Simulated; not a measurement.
# ZnCdS₂: Seebeck coefficient against doping

ZnCdS₂ in the trigonal space group P3m1, a = 3.885 Å and c = 6.461 Å. Bands from the unnamed code (LDA, 18 × 18 × 8 k-points) were interpolated to a fine mesh. Transport follows from them with one relaxation time τ for all states and with bands that stay as they are when carriers are added.

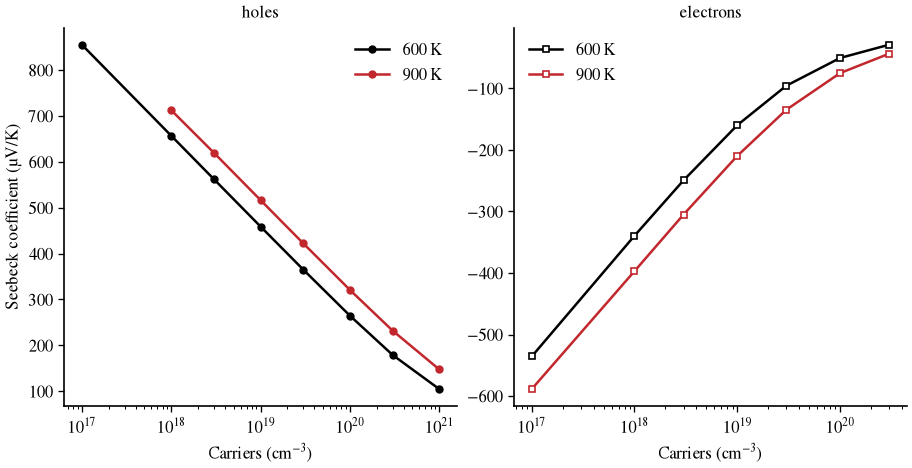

At 600 K and 10²⁰ carriers per cm³, S is 265 µV/K for holes and −50 µV/K for electrons. The larger value goes with the band edge that holds more states: the density-of-states masses at 300 K are 1.7 m_e for holes and 0.14 m_e for electrons, all valleys counted. Between 10¹⁸ and 10¹⁹ cm⁻³ |S| of holes falls by 198 µV/K, close to (k_B/e) ln 10 = 198 µV/K, the step per tenfold doping when carriers are few enough for Boltzmann statistics. Heating from 600 to 900 K raises |S| at every doping shown. Points that the mesh of k-points doesn't resolve are missing. Hot, lightly doped points are missing where electrons and holes conduct together: their S depends on the gap, and LDA tends to make it too small. The bands have no spin–orbit coupling, which in a crystal with Cd shifts and splits the band edges somewhat. The run says nothing on whether this crystal structure is the stable one.

Values given without a source come from calculations.

Measured cost of this study's runs, whether or not they are used above (unnamed code, LDA, ZnCdS2, 4 atoms, cutoff 420 eV), all on 4 threads of Intel Xeon Platinum 8488C (Sapphire Rapids), shared host:

| run | k-mesh | dense mesh | wall time |
| --- | --- | --- | --- |
| SCF | 6×6×4 | – | 1.2 s |
| relaxation of atoms | 9×9×4 | – | 7.6 s |
| SCF, dense-mesh levels and bands, from a saved state | 9×9×4 | 18×18×8 | 11 s |
| SCF and states at listed k-points, from a saved state | 9×9×4 | – | 5 s |

Each time is that of one step. Some steps read the files of earlier runs, which need not all be listed here.
